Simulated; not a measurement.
# Magnetic order in a calculation of ZrMnF₆

ZrMnF₆ (space group Fm3̄m, No. 225). Collinear spins, LDA+U. Arrows show the moments; their direction in space is only a way to draw them. Other atoms are drawn small. Thin lines mark a cell that repeats in the calculation.

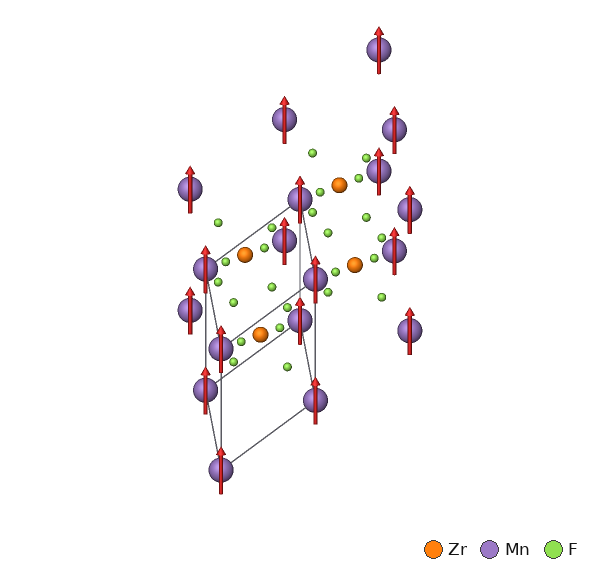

The Mn atoms carry 4.22 μB each, as the program attributes them to the atoms. The cell that ran holds one such atom, so the moments of all Mn atoms are parallel by construction. One run doesn't tell whether another order has a lower energy.

The run (SCF, LDA+U, spin-polarised, ZrMnF6, 8 atoms, k-mesh 6×6×6, cutoff 420 eV) took 10 s on 4 threads of Intel Xeon Platinum 8259CL at 2.50GHz (Skylake/Cascade Lake), shared host.
